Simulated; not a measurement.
# TePtSe (model structure) sheet: optical absorption, part 2 of 2

Aim: how much light one layer of TePtSe (model structure) absorbs, and at which energies. The structure is a model built here, which may or may not match a known phase.

DFT, PBE, plane-wave PAW, default files, scalar-relativistic, independent-particle optical response without local fields.

So far: Starting point; Relaxation.

## Step 3: Ground state and bands

The self-consistent density comes first; it also tells whether there is a gap, which decides the occupations and the need for a Drude term.

This step: DFT, PBE, plane-wave PAW, default files, scalar-relativistic, ground state.

The input, input.yaml:

```yaml
crystal:
  lattice:
    - [3.8924600384, 0.0, 0.0]
    - [-1.9462300192, 3.3709692764, 0.0]
    - [0.0, 0.0, 28.7964945828]
  atoms:
    - { symbol: Pt, position: [0.3333333333, 0.6666666667, 0.3243405876] }
    - { symbol: Te, position: [0.6666666667, 0.3333333333, 0.2754630999] }
    - { symbol: Se, position: [0.0, 0.0, 0.3690902839] }
  periodic: [true, true, false]
kpoints:
  mp_grid: { grid: [8, 8, 1] }
  band_path:
    path:
      - [0.0, 0.0, 0.0]
      - [0.5, 0.0, 0.0]
      - [0.33333333, 0.33333333, 0.0]
      - [0.0, 0.0, 0.0]
    npoints: 20
scf:
  occupations: { method: fermi_dirac, width: 0.05 }
  n_extra_bands: 7
hamiltonian:
  xc: pbe
  pseudopotentials: { kind: paw }
output:
  forces: true
  stress: true
  populations: true
  write_bands: true
```

Launch:

```sh
> dft run input.yaml --threads 4 --pin off --max-ram 8192MiB --backend cpu --events-out ev --progress --plain --runs-dir out
```

Numbers of over 12 decimals in the logs are rounded to 6 here.

The log of the run:

```text
[...]
Crystal: 3 atoms, lattice volume = 377.849 Å³
Basis set: ecut = 420 eV, 7441 PW (Γ), exchange–correlation on 54×54×400 points (8 copies of the dense FFT grid, shifted against one another)
Bands: 32, of which v1, the nominal top of the filled ones, is band 25 counted from 1 (24 counted from 0)
Symmetry: 6 space group operations
[...]
k-points: 10 of 64 (time reversal used)
[...]
SCF iter   1: F=—  HF=-24973.112735 eV  |F-HF|=—  |Δ(HF+E_count)|=         —  Δρ=1.52e-3  dr2=1.52e-2  ethr=1.77e-3  ⟨swp⟩=14.7  Hψ=2317  notcnv=0  defer=6
[...]
SCF iter   8: F=-24973.109391 eV  HF=-24973.109391 eV  |F-HF|=1.98e-8  |Δ(HF+E_count)|=   2.39e-7  Δρ=1.66e-6  dr2=1.23e-8  ethr=2.00e-10  ⟨swp⟩=20.8  Hψ=2007  notcnv=0
SCF 1 converged in 8 iterations: F = -24973.109391 eV  dr2 = 1.23e-8
[...]
NSCF: frozen V_eff on 61 k-points
SCF converged after 8 iterations
Free energy (F): -24973.109391 eV
[...]
Internal energy: -24973.109383 eV  (E = F + TS)
E sigma→0 (E₀):  -24973.109387 eV
Entropy (-TS):   -0.000008 eV (-0.003 meV/atom)
Fermi energy:    -4.743954 eV
[...]
--- Forces (eV/Å), atoms counted from 1 ---
  atom   1  Pt     0.00000000     0.00000000    -0.00413989
  atom   2  Te     0.00000000    -0.00000000     0.00048669
  atom   3  Se    -0.00000000     0.00000000     0.00368225
  max |Σ_I F_I| component: 2.90e-5 eV/Å
--- 2D stress c σ (N/m, compression-positive) ---
        0.011394       0.000000       0.000000
        0.000000       0.011394       0.000000
        0.000000       0.000000       0.000000
  P = ½ c Tr σ = 0.0114 N/m
--- Band table (eV; the first three rows and the last of 10) ---
  k-point 0: bands = [... 21 lower, -6.8714, -5.7737, -5.2480, -5.2480, -2.5637, -2.5637, -1.3874, -0.3737, ... 3 higher]
  k-point 1: bands = [... 21 lower, -7.1984, -5.6985, -5.4234, -5.3349, -3.5169, -2.7866, -0.9412, -0.0521, ... 3 higher]
  k-point 2: bands = [... 21 lower, -7.6634, -6.1815, -5.7879, -5.5243, -4.1945, -2.9757, -0.5657, -0.1865, ... 3 higher]
  k-point 9: bands = [... 21 lower, -8.0246, -7.5024, -6.6583, -6.4020, -4.1287, -3.4039, -0.2993, 1.5809, ... 3 higher]
  the weakly bound empty levels are not read free of the cell's end (no_gap_told)
--- Löwdin populations: 3 sites ---
  site symbol       q [e]
     0     Pt     17.5929
     1     Te     15.9572
     2     Se     16.2298
  spilling = 0.004404 (of n_electrons = 50.000000)
```

The job ended after 5.7 s (4 threads of Intel Xeon 6975P-C (Granite Rapids), shared host; peak memory 0.96 GiB; 21 s of CPU time).

Reading the cycles: dr2 is the Hartree energy of the density residual (eV), the measure of convergence; HF is the Harris–Foulkes estimate of the energy, which meets the free energy F at convergence.

Numbers from this step:

- free energy: -24973.1094 eV
- Fermi energy: -4.744 eV
- gap by band count: 1.053 eV
- electrons: 50
- symmetry operations: 6
- gap on the path: 1.032 eV
- least direct gap on the path: 1.207 eV

There is a gap, 1.03 eV on the path, so no carriers' term is needed.

The electronic bands at the labelled points (eV, zero at the Fermi level; v1 is the highest filled band, c1 the lowest empty one):

| point | v4 | v3 | v2 | v1 | c1 | c2 | c3 | c4 |
| --- | --- | --- | --- | --- | --- | --- | --- | --- |
| Γ | -2.13 | -1.03 | -0.50 | -0.50 | 2.18 | 2.18 | 3.36 | 4.37 |
| M | -3.04 | -2.76 | -2.39 | -1.93 | 1.48 | 1.87 | 3.29 | 5.02 |
| K | -3.35 | -2.69 | -1.89 | -1.72 | 0.56 | 1.27 | 4.55 | 6.33 |
| Γ | -2.13 | -1.03 | -0.50 | -0.50 | 2.18 | 2.18 | 3.36 | 4.37 |

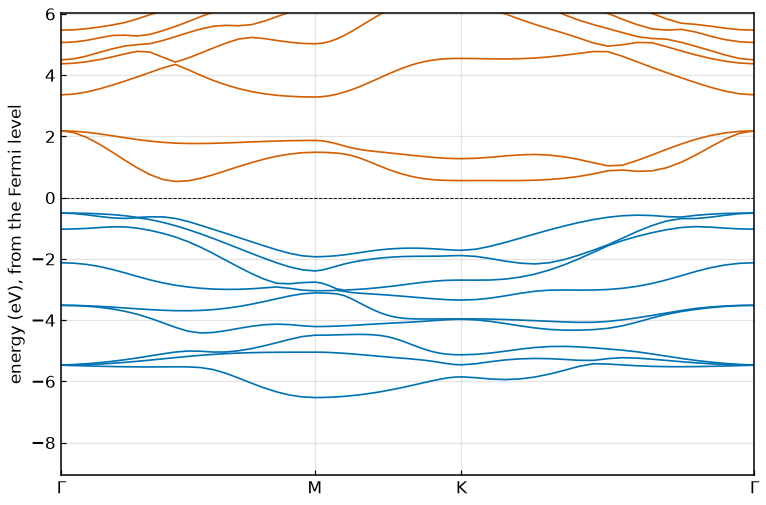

Electronic bands along the path; lines of filled and empty bands in two colours.

## Step 4: Spectrum

The spectrum is a sum over vertical transitions between filled and empty bands at the fixed density, so many empty bands are needed.

This step: DFT, PBE, plane-wave PAW, default files, scalar-relativistic, independent-particle optical response without local fields.

input.yaml, the sections that differ from step 3:

```yaml
kpoints:
  mp_grid: { grid: [8, 8, 1] }
scf:
  occupations: { method: fixed }
output:
  optics:
    e_range: [0, 12]
    de: 0.05
    sigma: 0.1
    nscf_kmesh: { grid: [15, 15, 1] }
    bands: { spectra_wanted_up_to: 12 }
# crystal, hamiltonian: as in step 3
```

The log of the run:

```text
[...]
Crystal: 3 atoms, lattice volume = 377.849 Å³
Basis set: ecut = 420 eV, 7441 PW (Γ)
Bands: 30, of which v1, the nominal top of the filled ones, is band 25 counted from 1 (24 counted from 0)
Symmetry: 6 space group operations
[...]
k-points: 10 of 64 (time reversal used)
[...]
SCF iter   1: F=—  HF=-24973.113072 eV  |F-HF|=—  |Δ(HF+E_count)|=         —  Δρ=1.49e-3  dr2=1.34e-2  ethr=1.77e-3  ⟨swp⟩=7.6  Hψ=1451  notcnv=0  defer=30
[...]
SCF iter  13: F=-24973.109382 eV  HF=-24973.109382 eV  |F-HF|=1.42e-10  |Δ(HF+E_count)|=  6.55e-11  Δρ=1.13e-8  dr2=5.27e-12  ethr=1.00e-12  ⟨swp⟩=2.2  Hψ=552  notcnv=0
SCF 1 converged in 13 iterations: F = -24973.109382 eV  dr2 = 5.27e-12
[...]
output.optics: what the bands over the 71 summed would add to eps1, eps2 and the energy-loss function is held between a lower and an upper bound (9 Lanczos steps). eps1, eps2 and their loss function (loss_summed_bands) are given on every row as the summed bands alone make them. Along an axis, on a row where the two bounds hold the loss function to about 1 % of the greater of itself and 0.5 % of |1/eps|, its cell (loss_completed) is given, with the completed eps1 and eps2 that it is formed of (a cell that is left empty reads nan in the table and null in the record). The two bounds hold it so along every axis on all 241 rows up to 12.000 eV. [rest of the remark cut]
SCF converged after 13 iterations
Free energy (F): -24973.109382 eV
[...]
Internal energy: -24973.109382 eV  (E = F + TS)
E sigma→0 (E₀):  -24973.109382 eV
Fermi energy:    -5.247972 eV
[...]
--- Band table (eV; the first three rows and the last of 10) ---
  k-point 0: bands = [... 21 lower, -6.8714, -5.7737, -5.2480, -5.2480, -2.5636, -2.5636, -1.3869 (-1.3872°), -0.3771, ... 1 higher]
  k-point 1: bands = [... 21 lower, -7.1984, -5.6985, -5.4234, -5.3348, -3.5169, -2.7866, -0.9407 (-0.9418°), -0.0541, ... 1 higher]
  k-point 2: bands = [... 21 lower, -7.6634, -6.1815, -5.7878, -5.5242, -4.1945, -2.9757, -0.5656 (-0.5656°), -0.1861, ... 1 higher]
  k-point 9: bands = [... 21 lower, -8.0246, -7.5024, -6.6582, -6.4020, -4.1287, -3.4038, -0.2993, 1.5810, ... 1 higher]
  ° read free of the cell's end (the report's vacuum.weakly_bound_levels)
```

Run time: 33 s. Hardware: 4 threads; peak memory 1.5 GiB; 2.1 min of CPU time.

Read-outs, printed or worked out from the files:

```
static polarisability along x                         : 10.63 Å
onset (0.5 % absorbance, or the direct gap if higher) : 1.222 eV
strongest absorbance peak                             : 5.610 eV
peak absorbance                                       : 20.01 %
least direct gap on the mesh                          : 1.222 eV
bands summed                                          : 71
spectra valid up to                                   : 17.97 eV
program's estimate of the k-sum error in Im epsilon   : 0.11 %
electrons in the f-sum                                : 22.03
```

The absorbance of the free sheet, E ∥ x or y has structure finer than the step of the table below, so its rows give means over 0.5 eV, whole bins alone (the curve runs from 0 to 12 eV). Peaks (eV: height): 1.50: 16.9, 2.60: 16.1, 5.60: 20.0, 10.95: 12.8.

Table of absorbance of the free sheet, E ∥ x or y by photon energy; means over each step:

| photon energy (eV) | absorbance of the free sheet, E ∥ x or y (%) |
| --- | --- |
| 0.5 | 0 |
| 1.0 | 1.62 |
| 1.5 | 14.5 |
| 2.0 | 12.1 |
| 2.5 | 13.0 |
| 3.0 | 10.3 |
| 3.5 | 9.22 |
| 4.0 | 6.51 |
| 4.5 | 6.07 |
| 5.0 | 9.87 |
| 5.5 | 17.2 |
| 6.0 | 14.5 |
| 6.5 | 11.0 |
| 7.0 | 5.59 |
| 7.5 | 5.31 |
| 8.0 | 5.02 |
| 8.5 | 5.70 |
| 9.0 | 7.83 |
| 9.5 | 7.06 |
| 10.0 | 8.61 |
| 10.5 | 9.91 |
| 11.0 | 10.5 |
| 11.5 | 9.38 |

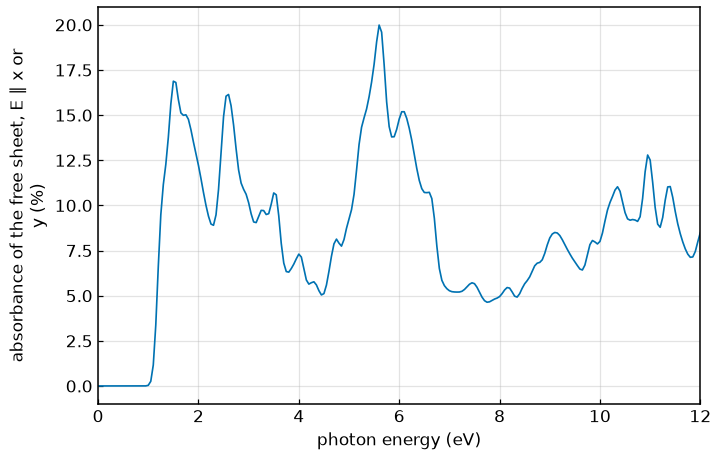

Absorbance of the free sheet, E ∥ x or y, plotted against photon energy.

The Im polarisability per area, E ∥ x or y has structure finer than the step of the table below, so its rows give means over 0.5 eV, whole bins alone (the curve runs from 0 to 12 eV). Peaks (eV: height): 1.50: 21.5, 2.55: 11.9, 5.60: 7.12.

Table of Im polarisability per area, E ∥ x or y by photon energy; means over each step:

| photon energy (eV) | Im polarisability per area, E ∥ x or y (Å) |
| --- | --- |
| 0.5 | 0 |
| 1.0 | 2.30 |
| 1.5 | 17.9 |
| 2.0 | 11.1 |
| 2.5 | 9.47 |
| 3.0 | 6.11 |
| 3.5 | 4.61 |
| 4.0 | 2.74 |
| 4.5 | 2.26 |
| 5.0 | 3.45 |
| 5.5 | 6.02 |
| 6.0 | 4.48 |
| 6.5 | 3.01 |
| 7.0 | 1.34 |
| 7.5 | 1.18 |
| 8.0 | 1.04 |
| 8.5 | 1.12 |
| 9.0 | 1.49 |
| 9.5 | 1.26 |
| 10.0 | 1.48 |
| 10.5 | 1.65 |
| 11.0 | 1.69 |
| 11.5 | 1.42 |

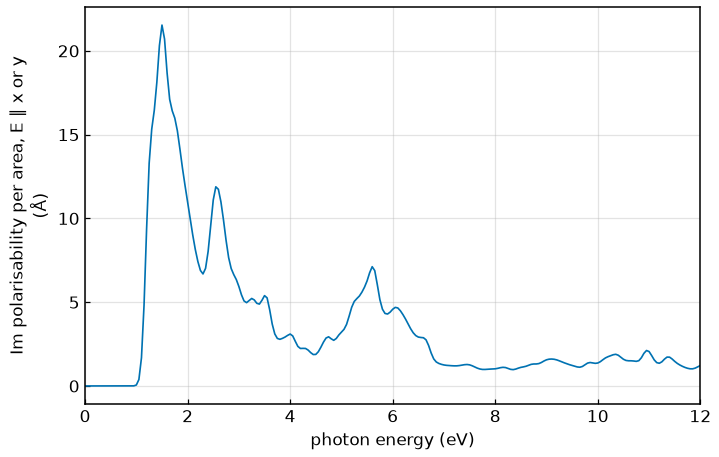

Im polarisability per area, E ∥ x or y, plotted against photon energy.

Table of Re polarisability per area, E ∥ x or y by photon energy:

| photon energy (eV) | Re polarisability per area, E ∥ x or y (Å) |
| --- | --- |
| 0 | 10.6 |
| 1 | 16.9 |
| 2 | -0.761 |
| 3 | -2.23 |
| 4 | -0.678 |
| 5 | 1.98 |
| 6 | -1.46 |
| 7 | -1.94 |
| 8 | -0.699 |
| 9 | -0.228 |
| 10 | -0.107 |
| 11 | -0.894 |
| 12 | -0.768 |

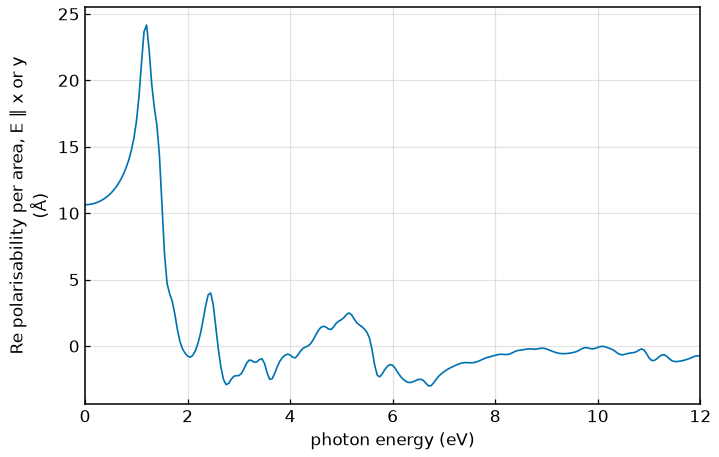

Re polarisability per area, E ∥ x or y, plotted against photon energy.

## Step 5: Static response with local fields

A static field by perturbation theory: the induced potential is included, and the Born charges come with it.

This step: DFT, PBE, plane-wave PAW, default files, scalar-relativistic, static field response by perturbation theory with local fields.

input.yaml: that of step 4 with these lines changed.

```diff
@@ -17,8 +17,2 @@
   pseudopotentials: { kind: paw }
-output:
-  optics:
-    e_range: [0, 12]
-    de: 0.05
-    sigma: 0.1
-    nscf_kmesh: { grid: [15, 15, 1] }
-    bands: { spectra_wanted_up_to: 12 }
+dielectric: {}
```

The log of the run:

```text
[...]
Crystal: 3 atoms, lattice volume = 377.849 Å³
Basis set: ecut = 420 eV, 7441 PW (Γ), exchange–correlation on 54×54×400 points (8 copies of the dense FFT grid, shifted against one another)
Bands: 30, of which v1, the nominal top of the filled ones, is band 25 counted from 1 (24 counted from 0)
Symmetry: 6 space group operations
k-points: 21 of 64 (irreducible under 2 space group operations, time reversal used)
[...]
SCF iter   1: F=—  HF=-24973.115233 eV  |F-HF|=—  |Δ(HF+E_count)|=         —  Δρ=1.49e-3  dr2=1.35e-2  ethr=1.77e-3  ⟨swp⟩=7.4  Hψ=2919  notcnv=0  defer=63
[...]
SCF iter  10: F=-24973.109390 eV  HF=-24973.109390 eV  |F-HF|=4.51e-10  |Δ(HF+E_count)|=   6.10e-9  Δρ=9.58e-8  dr2=3.89e-11  ethr=1.00e-12  ⟨swp⟩=22.7  Hψ=4046  notcnv=0
SCF 1 converged in 10 iterations: F = -24973.109390 eV  dr2 = 3.89e-11
[...]
DFPT response loops at Γ: preconditioner auto → none (the input reference at scf.mixing.eps_inf says where Resta's filter doesn't serve); β = 0.50; Broyden in place of MSR1
── the response to a field inside a basis, on 12×12×1 k-points: an SCF that follows is theirs, and a resumed run solves both again ──
Bands: 26, of which v1, the nominal top of the filled ones, is band 25 counted from 1 (24 counted from 0)
k-points: 42 of 144 (irreducible under 2 space group operations, time reversal used)
[...]
Eigensolver: Dense (42 Hₖ)
SCF iter   1: F=—  HF=-24973.091752 eV  |F-HF|=—  |Δ(HF+E_count)|=         —  Δρ=1.07e-4  dr2=2.35e-5  ethr=1.00e-1
[...]
SCF iter   5: F=-24973.091756 eV  HF=-24973.091756 eV  |F-HF|=1.68e-7  |Δ(HF+E_count)|=   1.55e-9  Δρ=3.58e-6  dr2=5.58e-8  ethr=1.95e-9
SCF 1 converged in 5 iterations: F = -24973.091756 eV  dr2 = 5.58e-8
[...]
SCF converged after 10 iterations
Free energy (F): -24973.109390 eV
[...]
Internal energy: -24973.109390 eV  (E = F + TS)
E sigma→0 (E₀):  -24973.109390 eV
Fermi energy:    -5.248020 eV
[...]
--- Band table (eV; the first three rows and the last of 21) ---
  k-point 0: bands = [... 21 lower, -6.8715, -5.7737, -5.2480, -5.2480, -2.5637, -2.5637, -1.3875 (-1.3879°), -0.3757, ... 1 higher]
  k-point 1: bands = [... 21 lower, -7.1984, -5.6986, -5.4235, -5.3349, -3.5170, -2.7866, -0.9416 (-0.9427°), -0.0535, ... 1 higher]
  k-point 2: bands = [... 21 lower, -7.6635, -6.1815, -5.7879, -5.5243, -4.1945, -2.9757, -0.5657 (-0.5657°), -0.1871, ... 1 higher]
  k-point 20: bands = [... 21 lower, -7.8028, -7.2428, -6.9085, -5.9334, -4.1758, -3.3341, -0.1852, 0.9144, ... 1 higher]
  ° read free of the cell's end (the report's vacuum.weakly_bound_levels)
--- Dielectric response (ions clamped): 3 representative field directions + reference, inside a basis on a mesh of 144 k-points (Σ response iterations 18) ---
  ε∞ (high-frequency dielectric tensor):
        5.291350     0.000000     0.000000
        0.000000     5.291350     0.000000
        0.000000     0.000000     1.180585
  α∞ (the layer's polarisability for a field applied outside it; Å, Gaussian; ε∞ is over the cell's 28.796 Å):
        9.833853     0.000000     0.000000
        0.000000     9.833853     0.000000
        0.000000     0.000000     0.413820
  Born effective charges Z* (e; rows j = field, columns β = displacement):
    site 0:
         1.97603   -0.00000   -0.00000
        -0.00000    1.97603    0.00000
         0.00000    0.00000   -0.03547
    site 1:
        -0.18749    0.00000   -0.00000
         0.00000   -0.18749   -0.00000
         0.00000   -0.00000    0.02893
    site 2:
        -1.78854    0.00000    0.00000
         0.00000   -1.78854   -0.00000
         0.00000   -0.00000    0.00653
  Z* charge neutrality: 1.466e-3 e pre-enforcement
  solved inside a basis spanned on kpoints, on 12×12×1 k-points, its susceptibility summed on 16×16×2: ε∞ is read to err by 2.1e-2, Z* by 2.0e-2 e (field_mesh: kpoints solves on kpoints); Z* is corrected for what the basis lacks
```

The job ended after 41 s (4 threads; peak memory 1.7 GiB).

Numbers from this step:

| Property | Result |
| --- | --- |
| static polarisability along x | 9.834 Å |

Polarisability per area with local fields (Å):

```
9.83 0.00 0.00
0.00 9.83 0.00
0.00 0.00 0.41
```

Diagonal elements. Born, by row:

| atom | Z*xx (e) | Z*yy (e) | Z*zz (e) |
| --- | --- | --- | --- |
| Pt1 | 1.976 | 1.976 | -0.035 |
| Te2 | -0.187 | -0.187 | 0.029 |
| Se3 | -1.789 | -1.789 | 0.007 |

The principal values of the polarisability per area with local fields are 0.41, 9.83 and 9.83 Å.

## Step 6: Outcome

| Property | Result |
| --- | --- |
| gap on the path | 1.03 eV |
| least direct gap on the path | 1.21 eV |
| static polarisability along x | 10.6 Å |
| onset (0.5 % absorbance, or the direct gap if higher) | 1.22 eV |
| strongest absorbance peak | 5.61 eV |
| peak absorbance | 20.0 % |
| static polarisability along x (static response with local fields) | 9.83 Å |

In words: At this level (PBE, independent particles) the TePtSe sheet has a static in-plane polarisability of 10.63 Å (9.83 Å with local fields) and absorbs 9.0 % of green light at normal incidence. The gap is indirect (1.03 eV), so absorption without phonons can begin only at the direct gap of 1.21 eV. Lines 0.1 eV wide carry a tail of absorption under the direct gap, past the threshold already at 1.06 eV. In the base run the highest peak of the absorbance is 20.0 % of normally incident light, at 5.61 eV (E ∥ x, up to 12 eV). With local fields and the functional's kernel the static response is 9.83 against 10.6 for independent particles (-8 %). In the base spectrum excitons and phonon-assisted transitions are missing, and so are local fields; PBE gaps are as a rule too small, which pulls the onset down and the polarisability up. In the base run ε includes the program's bounded estimate of what the bands above those summed add. Spin-orbit coupling is left out although heavy atoms are present. In the base run the cell is 28.8 Å high, and the in-plane polarisability is (ε − 1) times that height over 4π; a run in another cell uses its own height.

[Logs are printed without paths, hosts, clocks, repeated set-up lines and the standing remarks that a program may print on its own settings, such as how far it seeks lower states.]

[Hosts, paths, dates, database ids (printed as entryN), source tags and the programs' standing remarks are cut or masked in the printed files.]
